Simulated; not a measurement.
# Run report: ZrO2, single-point calculation

ZrO2 (12 atoms in the cell), computed with DFT PBE, scalar-relativistic, plane waves, PAW, PAW set soft_1, no spin polarisation.

The structure derives from an entry of the Crystallography Open Database. Figures and captions count atoms from 1; the log counts them from 0 in places.

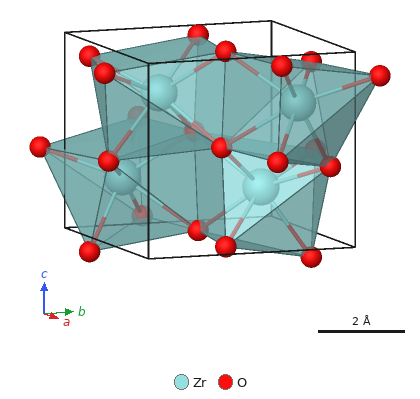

Figure 1. The structure (polyhedral view of the cell of the calculation, seen slightly off an axis; polyhedra are completed across the faces of the cell).

### Input
```yaml
crystal:
  lattice:
    - [5.4441332821, 0.0, 0.0]
    - [0.0, 5.2125725095, 0.0]
    - [0.0, 0.0, 4.6438889643]
  atoms:
    - { symbol: Zr, position: [0.969524211, 0.734337375, 0.7499957193] }
    - { symbol: Zr, position: [0.030475789, 0.265662625, 0.2499957193] }
    - { symbol: Zr, position: [0.469524211, 0.265662625, 0.7499957193] }
    - { symbol: Zr, position: [0.530475789, 0.734337375, 0.2499957193] }
    - { symbol: O, position: [0.6356908384, 0.9352386864, 0.8956550838] }
    - { symbol: O, position: [0.3643091616, 0.0647613136, 0.3956550838] }
    - { symbol: O, position: [0.1356908384, 0.0647613136, 0.8956550838] }
    - { symbol: O, position: [0.8643091616, 0.9352386864, 0.3956550838] }
    - { symbol: O, position: [0.7744214144, 0.4656128664, 0.9983491968] }
    - { symbol: O, position: [0.2255785856, 0.5343871336, 0.4983491968] }
    - { symbol: O, position: [0.2744214144, 0.5343871336, 0.9983491968] }
    - { symbol: O, position: [0.7255785856, 0.4656128664, 0.4983491968] }
basis:
  ecutwfc: 520.0
kpoints:
  mp_grid: { grid: [6, 6, 6] }
hamiltonian:
  xc: pbe
  pseudopotentials: { kind: paw, paw: { folder: soft_1 } }
scf:
  occupations: { method: gaussian, width: 0.05 }
output:
  forces: true
  stress: true
  eigenvalues: true
  write_density: true
  write_potential: true
  elf: true
  volumetric_format: npy
```

Hardware: 4 threads of Arm Neoverse N1, 98 GiB of memory available, shared host.

Launch command:
```bash
dft run input.yaml --threads 4 --pin off --max-ram 8192MiB --backend cpu --events-out ev --progress --plain --runs-dir out
```

### Log
```
Engine: dft, aarch64-unknown-linux-gnu
Pseudopotentials: kind: paw
Pseudopotential: Zr, paw, valence charge 12, recommended cutoff 420 eV (normal), [file]
Pseudopotential: O, paw, valence charge 6, recommended cutoff 420 eV (normal), [file]
Functional definition: PBE
  parameter kappa = 0.804
  parameter beta = 0.06672455060314922
  exchange = pbe_x(kappa = kappa, mu = beta*pi^2/3)
  correlation = pbe_c(beta = beta)
Crystal: 12 atoms, lattice volume = 131.784 Å³
Basis set: ecut = 520 eV, 3535 PW (Γ), exchange–correlation on 90×80×72 points (8 copies of the dense FFT grid, shifted against one another)
Bands: 60, of which v1, the nominal top of the filled ones, is band 48 counted from 1 (47 counted from 0)
Symmetry: 4 space group operations
Space group: Pca21 (ITA 29), of the structure as read, at distance tolerance 5.1e-5 Å
k-points: 64 of 216 (time reversal used)
Non-local potential: Zr, projectors of the file, l = 0: 3, l = 1: 2, l = 2: 2, l = 3: 1
Non-local potential: O, projectors of the file, l = 0: 2, l = 1: 2, l = 2: 1
PAW form: soft (Blöchl's): semilocal exchange-correlation on the pseudo side does not see the compensation charge
PAW one-centre angular grid: Zr, 590 points (default); XC on 64 Gauss nodes
PAW one-centre angular grid: O, 110 points (default); XC on 64 Gauss nodes
Initial density: superposition of atomic densities (chi_scale 0.1, normalization cell, long waves kept (reshape's long-wave potential 0.01 eV rms))
Initial wavefunctions: pseudopotential atomic-orbital guess
Functional: x = pbe(κ = 0.804, μ = 0.2195149727645171), c = pbe(β = 0.06672455060314922)
SCF iter   1: F=—  HF=-21295.098415 eV  |F-HF|=—  |Δ(HF+E_count)|=         —  Δρ=6.17e-2  dr2=4.69e0  ethr=3.10e-3  ⟨swp⟩=6.0  Hψ=14695  notcnv=0
preconditioner: auto → Resta (q_TF=auto, 2.588 Å⁻¹)  ε∞=4.2  [insulator: Δε(μ)=3.618 eV  Ē_g=16.962 eV  σ=0.050 eV  W_gap=1.00  n_scr=30 (ndim 8)  ℏωp=30.3 eV  f_vac=0.000  D(μ)=0.00/eV (n_scr^D=0)  ε∞_Penn≈4.2]
SCF iter   2: F=—  HF=-21294.629124 eV  |F-HF|=—  |Δ(HF+E_count)|=   4.69e-1  Δρ=3.45e-2  dr2=1.17e0  ethr=3.10e-3  ⟨swp⟩=2.0  Hψ=6340  notcnv=0  defer=393
SCF iter   3: F=—  HF=-21294.616789 eV  |F-HF|=—  |Δ(HF+E_count)|=   1.23e-2  Δρ=1.50e-2  dr2=3.47e-1  ethr=1.22e-3  ⟨swp⟩=2.0  Hψ=5353  notcnv=0  defer=393
SCF iter   4: F=—  HF=-21294.595222 eV  |F-HF|=—  |Δ(HF+E_count)|=   2.16e-2  Δρ=3.40e-3  dr2=1.07e-2  ethr=3.62e-4  ⟨swp⟩=2.0  Hψ=5870  notcnv=0  defer=393
SCF iter   5: F=—  HF=-21294.605372 eV  |F-HF|=—  |Δ(HF+E_count)|=   1.02e-2  Δρ=5.24e-4  dr2=3.35e-4  ethr=1.12e-5  ⟨swp⟩=2.0  Hψ=5469  notcnv=0  defer=387
SCF iter   6: F=—  HF=-21294.605805 eV  |F-HF|=—  |Δ(HF+E_count)|=   4.33e-4  Δρ=1.20e-4  dr2=1.47e-5  ethr=3.48e-7  ⟨swp⟩=2.0  Hψ=6520  notcnv=0  defer=387
SCF iter   7: F=—  HF=-21294.605842 eV  |F-HF|=—  |Δ(HF+E_count)|=   3.73e-5  Δρ=7.02e-5  dr2=5.18e-6  ethr=1.53e-8  ⟨swp⟩=2.0  Hψ=5808  notcnv=0  defer=387
SCF iter   8: F=—  HF=-21294.605842 eV  |F-HF|=—  |Δ(HF+E_count)|=   4.46e-7  Δρ=2.84e-5  dr2=9.18e-7  ethr=5.40e-9  ⟨swp⟩=2.0  Hψ=5501  notcnv=0  defer=387
SCF iter   9: F=-21294.605842 eV  HF=-21294.605842 eV  |F-HF|=6.06e-9  |Δ(HF+E_count)|=   1.39e-7  Δρ=7.57e-6  dr2=6.63e-8  ethr=1.04e-10  ⟨swp⟩=15.5  Hψ=28232  notcnv=0
SCF 1 converged in 9 iterations: F = -21294.605842 eV  dr2 = 6.63e-8
  greatest PAW one-centre occupation: 0.997 electrons in one spin orbital (limit 2), on the Zr atom at site 3 (counted from 0), in its partial waves of l = 0
SCF converged after 9 iterations
Free energy (F): -21294.605842 eV
Harris-Foulkes:  -21294.605842 eV  (|F-HF|=6.06e-9)
Internal energy: -21294.605842 eV  (E = F + TS)
E sigma→0 (E₀):  -21294.605842 eV
Fermi energy:    13.896330 eV
--- Per-component energies (eV) ---
  E_band       = -257.005838
  E_kinetic    = 2635.589152
  E_local      = -4541.764375  (includes V_loc(G=0)·N_el)
  E_nonlocal   = 708.771783
  E_hartree    = 1570.800828
  E_xc         = -1203.231779
  E_vxc        = -1477.516012  (∫ρ·V_xc dr)
  E_paw        = -13156.945613  (= ΣΔE_a)
  E_vpaw       = -723.690818  (= ΣTr[D̂ρ^β])
  E_aug_tail   = 0.001632  (compensation charges beyond the density's cutoff)
  E_ewald      = -7307.827471
  E_smearing   = -0.000000  (= −TS)
  E_closure    = -0.000000  (closes the sum)
  Σ components = -21294.605842   (vs F -21294.605842, Δ=0.00e0)
--- Forces (eV/Å), atoms counted from 1 ---
  atom   1  Zr     0.21968198     0.12516985     0.54743091
  atom   2  Zr    -0.21968198    -0.12516985     0.54743091
  atom   3  Zr     0.21968198    -0.12516985     0.54743091
  atom   4  Zr    -0.21968198     0.12516985     0.54743091
  atom   5  O     -0.02972114    -0.04128031    -0.50898102
  atom   6  O      0.02972114     0.04128031    -0.50898102
  atom   7  O     -0.02972114     0.04128031    -0.50898102
  atom   8  O      0.02972114    -0.04128031    -0.50898102
  atom   9  O      0.16889491     0.10027922    -0.03846131
  atom  10  O     -0.16889491    -0.10027922    -0.03846131
  atom  11  O      0.16889491    -0.10027922    -0.03846131
  atom  12  O     -0.16889491     0.10027922    -0.03846131
  max |Σ_I F_I| component: 4.56e-5 eV/Å
--- Stress (GPa, compression-positive) ---
        2.856148       0.000000       0.000000
        0.000000       3.209617       0.000000
        0.000000       0.000000      36.152961
  P = ⅓ Tr σ = 14.0729 GPa (140.729 kbar)
--- Band table (eV; the first three rows and the last of 64) ---
  k-point 0: bands = ["-35.8171", "-35.7501", "-35.7478", "-35.7234", "-14.5535", "-14.4950", "-14.4933", "-14.0860", "-14.0161", "-13.9422", "-13.9263", "-13.8046", "-13.8017", "-13.7116", "-13.7051", "-13.6887", "-6.2108", "-5.2465", "-4.7235", "-4.5641", "-4.1634", "-4.1344", "-3.9279", "-3.8164", "6.3106", "6.3136", "6.6881", "6.9928", "7.0623", "7.2685", "8.4609", "8.4682", "8.5116", "8.8913", "8.9734", "9.2353", "9.4746", "9.5757", "9.8456", "9.8742", "10.1752", "10.4166", "10.4686", "10.7270", "11.3242", "11.6663", "11.9515", "12.0203", "15.7792", "16.2294", "16.3317", "16.5450", "16.7999", "16.8814", "17.3925", "17.6192", "17.7244", "18.1452", "18.2746", "18.4778"]
  k-point 1: bands = ["-35.8108", "-35.7499", "-35.7479", "-35.7297", "-14.5079", "-14.4690", "-14.4576", "-14.1037", "-14.0024", "-13.9588", "-13.9271", "-13.8537", "-13.8020", "-13.7602", "-13.7237", "-13.7032", "-6.0555", "-5.2056", "-4.6788", "-4.6237", "-4.1523", "-4.1165", "-3.9715", "-3.9711", "6.4771", "6.5187", "6.5913", "7.0715", "7.2962", "7.4877", "8.3369", "8.5700", "8.5834", "8.5870", "8.9337", "9.2411", "9.2977", "9.3135", "9.6438", "10.1230", "10.5126", "10.5230", "10.5463", "10.8015", "11.2579", "11.4127", "11.6155", "11.6966", "15.7753", "16.0286", "16.2479", "16.3997", "16.9066", "16.9218", "17.3941", "17.5993", "17.8241", "18.2716", "18.3113", "18.5369"]
  k-point 2: bands = ["-35.7936", "-35.7493", "-35.7481", "-35.7468", "-14.4005", "-14.3825", "-14.3512", "-14.1868", "-13.9960", "-13.9936", "-13.9639", "-13.9414", "-13.8185", "-13.8125", "-13.7730", "-13.7393", "-5.6374", "-5.0928", "-4.7646", "-4.6463", "-4.2966", "-4.1256", "-4.0952", "-4.0925", "6.5527", "6.8865", "7.2998", "7.3029", "7.4706", "7.9211", "7.9644", "8.0529", "8.4004", "8.8450", "8.8484", "9.0223", "9.3728", "9.4297", "9.5460", "10.0659", "10.4158", "10.5853", "10.6500", "10.7903", "11.0036", "11.1429", "11.1550", "11.3062", "15.6980", "15.8137", "15.9239", "16.1391", "17.0843", "17.1119", "17.3772", "17.4914", "18.1335", "18.3104", "18.4335", "18.5435"]
  k-point 63: bands = ["-35.7593", "-35.7593", "-35.7593", "-35.7593", "-14.5003", "-14.5003", "-14.5003", "-14.5003", "-13.8278", "-13.8278", "-13.8278", "-13.8278", "-13.7454", "-13.7454", "-13.7454", "-13.7454", "-5.2486", "-5.2486", "-5.2486", "-5.2486", "-3.9556", "-3.9556", "-3.9556", "-3.9556", "7.3445", "7.3445", "7.3445", "7.3445", "7.8413", "7.8413", "7.8413", "7.8413", "9.0372", "9.0372", "9.0372", "9.0372", "9.5779", "9.5779", "9.5779", "9.5779", "10.1847", "10.1847", "10.1847", "10.1847", "10.8565", "10.8565", "10.8565", "10.8565", "15.9525", "15.9525", "15.9525", "15.9525", "16.7952", "16.7952", "16.7952", "16.7952", "17.8669", "17.8669", "17.8669", "17.8669"]
```

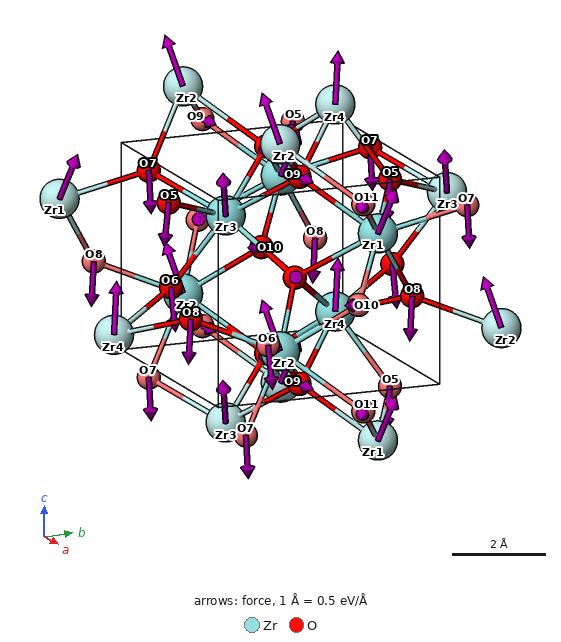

Figure 2. Forces on the atoms as pink arrows (ball-and-stick view of the cell of the calculation, seen slightly off an axis; neighbours outside the cell are drawn fainter; atoms are numbered from 1 in the order of the input). The largest act on all 4 Zr atoms (0.60 eV/Å); O5, O6, O7, O8 (0.51 eV/Å); O9, O10, O11, O12 (0.20 eV/Å). The geometry is not a stationary point of this energy.

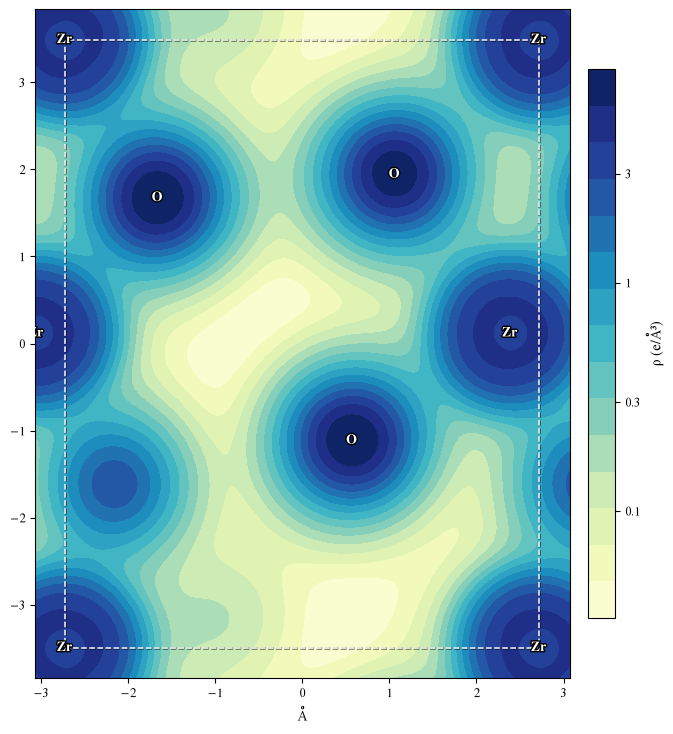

Figure 3. Valence pseudo-density on the (011) plane of the conventional cell. Atoms in the plane: Zr and O. Zr–O (2.10 Å): the density is about 0.69 e/Å³ at the midpoint. Zr–O (2.20 Å): ρ at the midpoint is about 0.52 e/Å³. Zr–O (2.26 Å): the density is about 0.46 e/Å³ at the midpoint. Away from the nuclei the density in this plane falls to 0.03 e/Å³ at its lowest. Core electrons are frozen (PAW), so the fields are smoothed inside the atomic spheres.

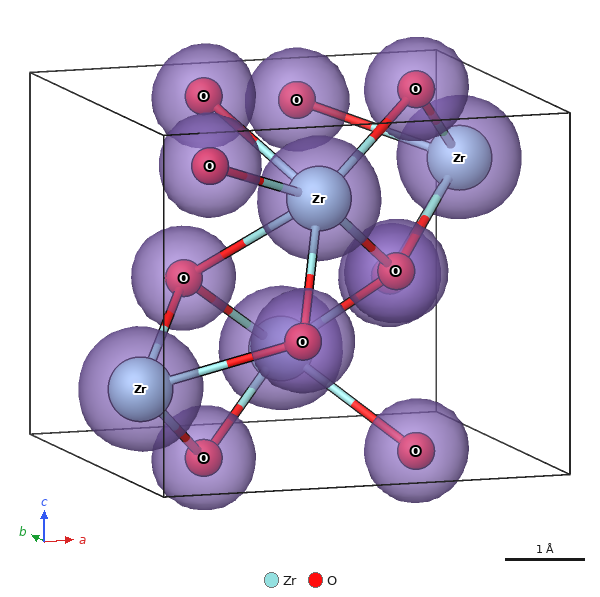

Figure 4. Isosurface of the valence pseudo-density at 1.5 e/Å³ (purple), seen slightly off an axis. Sticks mark near contacts. The outline is the cell set on symmetry axes. At this value the density breaks into separate islands; it holds about 60 % of the electrons treated as valence (semicore included). It is pinched off along the Zr–O (2.03 Å), Zr–O (2.10 Å), Zr–O (2.20 Å) and Zr–O (2.26 Å) contacts. On the grid the lowest density along these lines, outside the cores, is 0.78 e/Å³ (Zr–O, 2.03 Å), 0.67 e/Å³ (Zr–O, 2.10 Å), 0.51 e/Å³ (Zr–O, 2.20 Å) and 0.45 e/Å³ (Zr–O, 2.26 Å).

### Results in brief

- outcome: converged
- space group (tolerance 0.01 Å): Pca2₁ (29)
- electrons treated: 96
- free energy: −21294.6058 eV
- Fermi energy: 13.896 eV
- gap on the k-point mesh: 3.22 eV
- pressure: 14.07 GPa
- largest force (length of the vector): 0.603 eV/Å
- wall time: 47 s (CPU time 3.1 min)
- peak memory: 0.81 GiB
